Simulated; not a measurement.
# How AlN absorbs light

AlN in the cubic space group F4̄3m, with a = 4.368 Å. The run used LDA, for independent particles, on a mesh of 12 × 12 × 12 k-points, with Gaussian lines of 0.17 eV full width. The curve follows from the dielectric function.

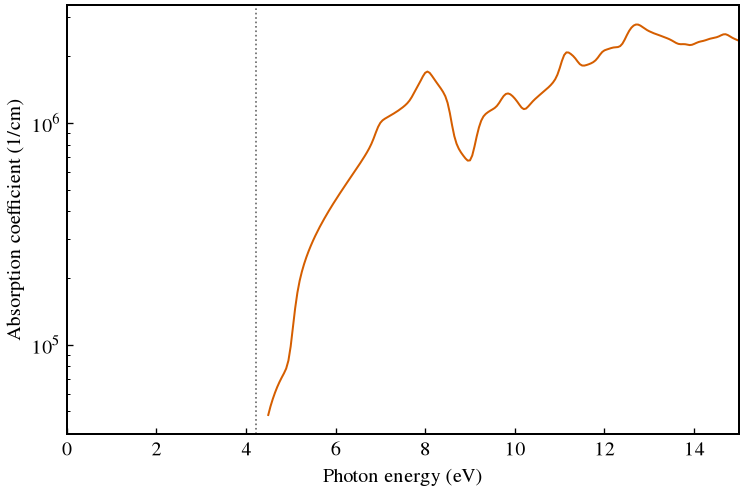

The dotted line marks the smallest vertical gap on the mesh, 4.23 eV. The absorption curve is drawn from 4.5 eV on, since nearer the gap the width of the lines shapes it. At 5.5 eV the coefficient is 300000 per cm, so the intensity falls to 1/e within 33.9 nm.

Weak waves in the curves can still stem from the k-mesh. Excitons are missing, so measured absorption is stronger near its onset. Local fields are left out too. The smallest gap of all, 3.43 eV on the mesh, is indirect; the weak absorption that sets in there needs phonons and is missing here. LDA as a rule gives too small gaps, so direct absorption probably starts at a higher energy in the real crystal. AlN normally takes another structure (P6₃mc).

Values given without a source come from calculations.

Measured cost: 3 s on 4 threads of Arm Neoverse V2, shared host (SCF and optical response, LDA, AlN, 2 atoms, k-mesh 9×9×9, cutoff 420 eV, dense mesh 12×12×12).
